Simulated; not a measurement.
# TaHCl (quartet): correlated methods under varied settings at distance Ta1–Cl2 = 2.311 Å

What do other methods and options give for TaHCl (quartet) at this geometry, and how long do they take?

Computed with an electronic-structure code, Gaussian basis. Level: the settings change from run to run.

30 further runs of the same task are left out: 7 for a known fault of the program, 1 for a mislabelled method, 16 that didn't finish, 6 set aside as unsound or not needed.

## (1) The system

The geometry derives from a PBE0/def2-TZVP stationary point (not a proven minimum). One bond is set to the value named and the two fragments are kept rigid. No spin-orbit coupling is included. Elements past krypton take def2 core potentials.

3 atoms, charge 0, spin multiplicity 4.

Atoms are counted from 1 here; the program's logs count them from 0.

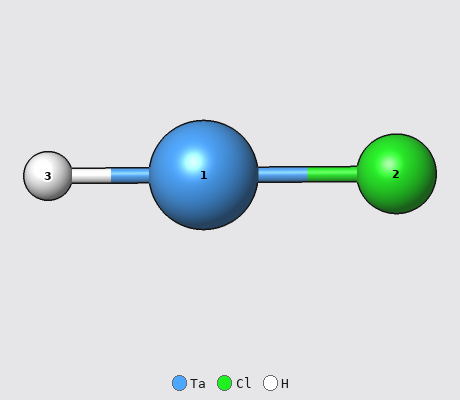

The geometry (tantalum blue, chlorine green, hydrogen white); atoms are numbered from 1 in the order of the file.

## (2) BCCD on UHF/def2-SVP

in.yaml

```yaml
crystal:
  periodic: [false, false, false]
  atoms:
    - {symbol: Ta, position_ang: [0.000000, 0.000000, 0.149600]}
    - {symbol: Cl, position_ang: [0.000000, 0.000000, -2.161700]}
    - {symbol: H, position_ang: [0.000000, 0.000000, 2.012100]}
basis:
  gaussian: {orbitals: def2-SVP, point_charges: [{charge: 1.00, position_ang: [2.970, -0.702, -0.079]}]}
magnetization: {spin_polarized: true, initial_magnetization: 3}
correlation: {method: bccd, electrons: outside_noble_gas}
scf: {omitted_lower_state_checks: [cluster_reference]}
output: {forces: true}
```

Started as:

```sh
> dft run in.yaml --threads 1 --pin off --events-out ev --progress --plain --max-ram 2393MiB
```

Log (excerpt; [...] marks lines left out):

```text
Functional definition: HF
  name "HF"
  cite "Fock, Z. Phys. 61, 126 (1930) doi:10.1007/BF01340294"
  parent pbe
[...]
528 factors; integrals over basis functions are off by at most 1.2e-3 eV
[...]
mean field -14050.05869219 eV, -516.3301334660 hartree, gradient 2.4e-6 eV, S^2 3.766811; 10 other end points of the search recorded, 0 dependent functions left out
9 core orbitals not correlated: weight in the atoms' cores, before any rotation towards them, 0.997 or more for the frozen orbitals, at most 0.002 for the correlated occupied ones
reference -14050.05869219 eV, -516.3301334660 hartree; 8, 5 occupied and 38, 41 virtual orbitals, 528 factors
second order -5.58410849 eV of doubles, -0.00000000 eV of singles
cycle   1  -6.00012935 eV  change   -4.2e-1 eV  update   8.3e-2
[...]
cycle  30  -6.23690567 eV  change    4.7e-8 eV  update   1.1e-7
[...]
Total energy: -14056.29559786 eV, -516.5593355220 hartree
Atom 0 at     0.000000     0.000000     0.149600 Å, force     0.349831    -0.082687     0.169482 eV/Å
Atom 1 at     0.000000     0.000000    -2.161700 Å, force     0.092738    -0.021920     0.024011 eV/Å
Atom 2 at     0.000000     0.000000     2.012100 Å, force     0.112031    -0.026480    -0.234266 eV/Å
Dipole moment:    -0.972760     0.229925    -0.082758 e Å
Checks for a lower state left out: cluster_reference
```

It took 9 s on 1 thread of Arm Neoverse V2, shared host.

From the report: ⟨S²⟩ of the determinant 3.767 (pure quartet: 3.75); correlation -6.2369 eV; largest double amplitude 0.06.

## (3) BCCD/def2-SVP

in.yaml

```yaml
crystal:
  periodic: [false, false, false]
  atoms:
    - {symbol: Ta, position_ang: [0.000000, 0.000000, 0.149600]}
    - {symbol: Cl, position_ang: [0.000000, 0.000000, -2.161700]}
    - {symbol: H, position_ang: [0.000000, 0.000000, 2.012100]}
basis:
  gaussian: {orbitals: def2-SVP}
magnetization: {spin_polarized: true, initial_magnetization: 3}
hamiltonian: {xc: {name: B3LYP}}
correlation: {method: bccd, electrons: outside_noble_gas}
```

The command is unchanged.

Log (excerpt; [...] marks lines left out):

```text
Functional definition: B3LYP
  name "B3LYP"
  cite "Stephens, Devlin, Chabalowski & Frisch, J. Phys. Chem. 98, 11623 (1994) doi:10.1021/j100096a001"
  cite "Becke, Phys. Rev. A 38, 3098 (1988) doi:10.1103/PhysRevA.38.3098"
  cite "Lee, Yang & Parr, Phys. Rev. B 37, 785 (1988) doi:10.1103/PhysRevB.37.785"
  cite "Vosko, Wilk & Nusair, Can. J. Phys. 58, 1200 (1980) doi:10.1139/p80-159"
[...]
528 factors; integrals over basis functions are off by at most 1.2e-3 eV
[...]
mean field -14085.35378195 eV, -517.6272040910 hartree, gradient 1.4e-6 eV, S^2 3.755527; 10 other end points of the search recorded, 0 dependent functions left out
9 core orbitals not correlated: weight in the atoms' cores, before any rotation towards them, 0.995 or more for the frozen orbitals, at most 0.003 for the correlated occupied ones
reference -14049.20619634 eV, -516.2988048216 hartree; 8, 5 occupied and 38, 41 virtual orbitals, 528 factors
second order -5.88473272 eV of doubles, -0.31854665 eV of singles
cycle   1  -6.31215213 eV  change   -1.2e-1 eV  update   8.9e-2
[...]
cycle  13  -6.54940430 eV  change   -6.5e-6 eV  update   7.1e-6
Total energy: -14055.75560064 eV, -516.5394909903 hartree
```

It took 19 s on 1 thread of Arm Neoverse V2, shared host.

From the report: ⟨S²⟩ of the determinant 3.756 (pure quartet: 3.75); correlation -6.5494 eV; largest double amplitude 0.07.

## (4) MP2 on ROHF/def2-SVP

in.yaml

```yaml
crystal:
  periodic: [false, false, false]
  atoms:
    - {symbol: Ta, position_ang: [0.000000, 0.000000, 0.149600]}
    - {symbol: Cl, position_ang: [0.000000, 0.000000, -2.161700]}
    - {symbol: H, position_ang: [0.000000, 0.000000, 2.012100]}
basis:
  gaussian: {orbitals: def2-SVP, fitting: {mean_field: def2-universal-jkfit}}
magnetization: {spin_polarized: false, initial_magnetization: 3}
correlation: {method: mp2, electrons: outside_noble_gas}
```

Launched as before.

Log (excerpt; [...] marks lines left out):

```text
Functional definition: HF
  name "HF"
  cite "Fock, Z. Phys. 61, 126 (1930) doi:10.1007/BF01340294"
  parent pbe
[...]
373 factors; integrals over basis functions are off by at most 3.3e-1 eV
[...]
mean field -14049.61373811 eV, -516.3137817053 hartree, gradient 4.1e-6 eV, S^2 3.750000; 12 other end points of the search recorded, 0 dependent functions left out
[...]
9 core orbitals not correlated: weight in the atoms' cores, before any rotation towards them, 0.996 or more for the frozen orbitals, at most 0.003 for the correlated occupied ones
reference -14049.61373811 eV, -516.3137817053 hartree; 8, 5 occupied and 38, 41 virtual orbitals, 373 factors
second order -5.46541723 eV of doubles, -0.01701612 eV of singles
Total energy: -14055.09617146 eV, -516.5152574148 hartree
```

Wall time 4.5 s (1 thread of Arm Neoverse V2, shared host).

## (5) CCSD(T) on UHF/def2-SVP

in.yaml

```yaml
crystal:
  periodic: [false, false, false]
  atoms:
    - {symbol: Ta, position_ang: [0.000000, 0.000000, 0.149600]}
    - {symbol: Cl, position_ang: [0.000000, 0.000000, -2.161700]}
    - {symbol: H, position_ang: [0.000000, 0.000000, 2.012100]}
basis:
  gaussian: {orbitals: def2-SVP}
magnetization: {spin_polarized: true, initial_magnetization: 3}
correlation: {method: ccsd_t, electrons: outside_noble_gas}
accuracy: high
output: {forces: true}
```

The command is unchanged.

Log (excerpt; [...] marks lines left out):

```text
Functional definition: HF
  name "HF"
  cite "Fock, Z. Phys. 61, 126 (1930) doi:10.1007/BF01340294"
  parent pbe
[...]
1063 factors; integrals over basis functions are off by at most 4.1e-9 eV
[...]
mean field -14049.74735005 eV, -516.3186918537 hartree, gradient 1.8e-8 eV, S^2 3.762379; 14 other end points of the search recorded, 0 dependent functions left out
determinant -14049.74735005 eV, -516.3186918537 hartree, with singles and doubles -14055.87737585 eV, -516.5439661465 hartree
determinant -14049.08443930 eV, -516.2943303326 hartree, with singles and doubles -14055.14672563 eV, -516.5171152463 hartree
determinant -14049.01561763 eV, -516.2918011829 hartree, with singles and doubles -14055.11534974 eV, -516.5159622035 hartree
determinant -14047.97615338 eV, -516.2536015764 hartree, with singles and doubles -14054.04655952 eV, -516.4766848876 hartree
[...]
9 core orbitals not correlated: weight in the atoms' cores, before any rotation towards them, 0.996 or more for the frozen orbitals, at most 0.003 for the correlated occupied ones
reference -14049.74735005 eV, -516.3186918537 hartree; 8, 5 occupied and 38, 41 virtual orbitals, 1063 factors
second order -5.45073838 eV of doubles, -0.00000000 eV of singles
cycle   1  -6.13191429 eV  change   -1.9e-3 eV  update   3.1e-3
[...]
cycle  23  -6.13639029 eV  change   6.0e-10 eV  update  5.7e-10
perturbative correction -0.16168698 eV, -0.0059418870 hartree
[...]
Total energy: -14056.04542733 eV, -516.5501419246 hartree
Atom 0 at     0.000000     0.000000     0.149600 Å, force     0.000000    -0.000000     0.370393 eV/Å
Atom 1 at     0.000000     0.000000    -2.161700 Å, force     0.000000    -0.000000    -0.470770 eV/Å
Atom 2 at     0.000000     0.000000     2.012100 Å, force    -0.000000     0.000000     0.100377 eV/Å
Dipole moment:    -0.000000     0.000000    -0.047663 e Å
```

Wall time 28 s (1 thread of Arm Neoverse V2, shared host); peak memory 0.33 GiB.

From the report: ⟨S²⟩ of the determinant 3.762 (pure quartet: 3.75); correlation -6.2981 eV; T1 0.018; largest double amplitude 0.07.

## (6) All runs side by side

| level | correlated | functions | energy (eV) | time |
| --- | --- | --- | --- | --- |
| BCCD on UHF/def2-SVP (beside a point charge) | outside noble gas | 55 | -14056.2956 | 9 s |
| BCCD/def2-SVP (on B3LYP orbitals) | outside noble gas | 55 | -14055.7556 | 19 s |
| MP2 on ROHF/def2-SVP | outside noble gas | 55 | -14055.0962 | 4.5 s |
| CCSD(T) on UHF/def2-SVP | outside noble gas | 55 | -14056.0454 | 28 s |

## (7) Summary of results

| quantity | value |
| --- | --- |
| runs | 4 |
| quickest | MP2 on ROHF/def2-SVP, 4.5 s |
| slowest | CCSD(T) on UHF/def2-SVP, 28 s |

**Reading.** Total energies in different bases, with other cores or another treatment of relativity can't be set against each other. CCSD(T) on UHF/def2-SVP took 6 times as long as MP2 on ROHF/def2-SVP; the jobs differ in more than the method.
